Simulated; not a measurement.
# Electron bands of KTaO₃

KTaO₃ in the cubic space group Pm3̄m, a = 3.988 Å. The plot shows bands calculated with the r²SCAN functional (a plane-wave cutoff of 500 eV and 6 × 6 × 6 k-points). Dots are the computed points. Zero is the top of the valence band.

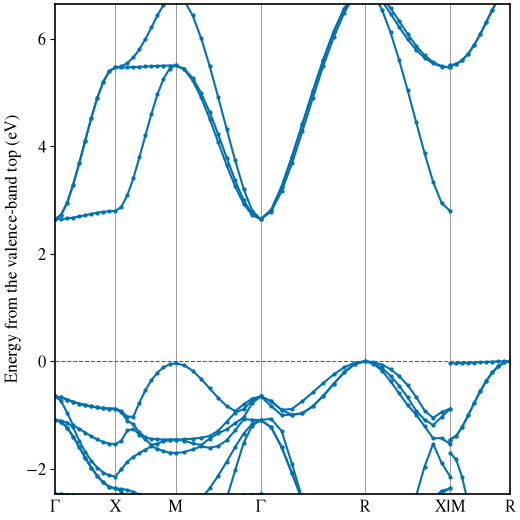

## Questions

1. Where on the path is the highest filled state?
2. Where does the lowest empty state lie?
3. Is the gap on this path direct, and how large is it?

## Answers

1. At R.
2. At Γ.
3. Indirect, 2.64 eV; the smallest vertical gap is 3.30 eV.

Spin–orbit coupling is left out; with Ta in the crystal it would split and shift some of these bands, gaps included.

The run (SCF, optical response and bands, r2SCAN, KTaO3, 5 atoms, k-mesh 6×6×6, cutoff 500 eV, dense mesh 8×8×8) took 46 s on 4 threads of AMD EPYC (Zen 3), shared host.
